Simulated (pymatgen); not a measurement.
# X-ray and neutron powder patterns of Rb₂CoF₄

Rb₂CoF₄ (space group I4/mmm, No. 139), with a = 4.204 Å and c = 13.878 Å (computed by DFT). Both patterns were computed from this one structure by kinematic theory, for Co Kα₁ radiation (1.7890 Å) and neutrons of 1.5402 Å (nuclear scattering alone). The axis Q = 4π sin θ/λ doesn’t depend on the wavelength, so lines of the same planes stand at the same place.

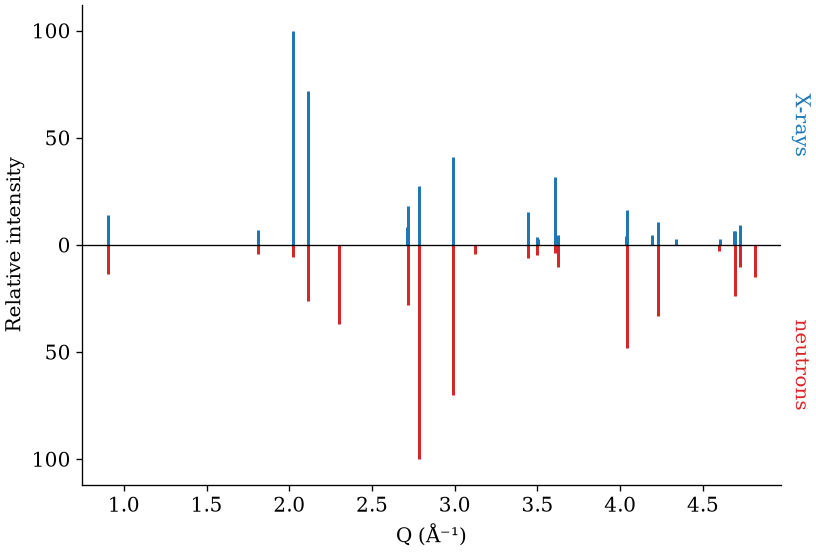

In the range that both cover, (103) (d = 3.111 Å) is the strongest line with X-rays and (114) (d = 2.257 Å) with neutrons. (114) goes from 28 % with X-rays to 100 % with neutrons. (103) goes from 100 % with X-rays to 6 % with neutrons. X-rays scatter from electrons, so Rb with 37 of them outweighs F with 9, and the atoms' scattering falls off towards high Q. Neutrons scatter from nuclei, without such a fall-off, and with scattering lengths that have nothing to do with the number of electrons: 7.1 fm for Rb, 2.5 fm for Co and 5.7 fm for F. The X-ray pattern was computed with B factors of 1.1 to 1.7 Å², the neutron pattern with B factors of 0.9 to 1.4 Å². Both patterns are scaled to their strongest line in the range shown, and some weak lines are left out. Whether Rb₂CoF₄ takes this structure at room conditions isn't tested here.

Measured cost of the runs behind these results (pymatgen, Rb2CoF4), all on 1 thread of Arm Neoverse V1, shared host:

| run | wall time |
| --- | --- |
| X-ray powder pattern | 1.8 s |
| neutron powder pattern | 1.8 s |
